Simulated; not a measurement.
# Magnetic order in a calculation of Gd₂BiO₂

Gd₂BiO₂ (space group I4/mmm, No. 139). Collinear spins, PBEsol+U. Arrows show the moments; their direction in space is only a way to draw them. Other atoms are drawn small. Thin lines mark a cell that repeats in the calculation.

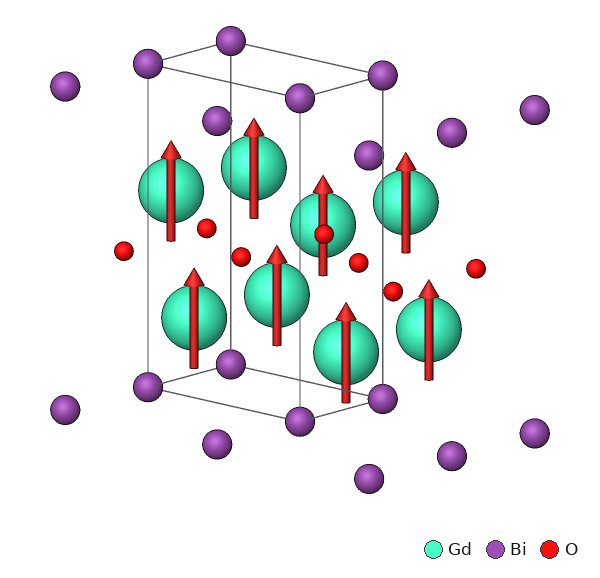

The Gd atoms carry 6.84 μB each, as the program attributes them to the atoms. All Gd moments point the same way: the order is ferromagnetic. Whether this order is the lowest in energy takes runs of other orders to tell.

Run time: 18 s on 4 threads of Arm Neoverse V2, shared host (SCF, PBEsol+U, spin-polarised, Gd2BiO2, 5 atoms, k-mesh 10×10×10, cutoff 420 eV).
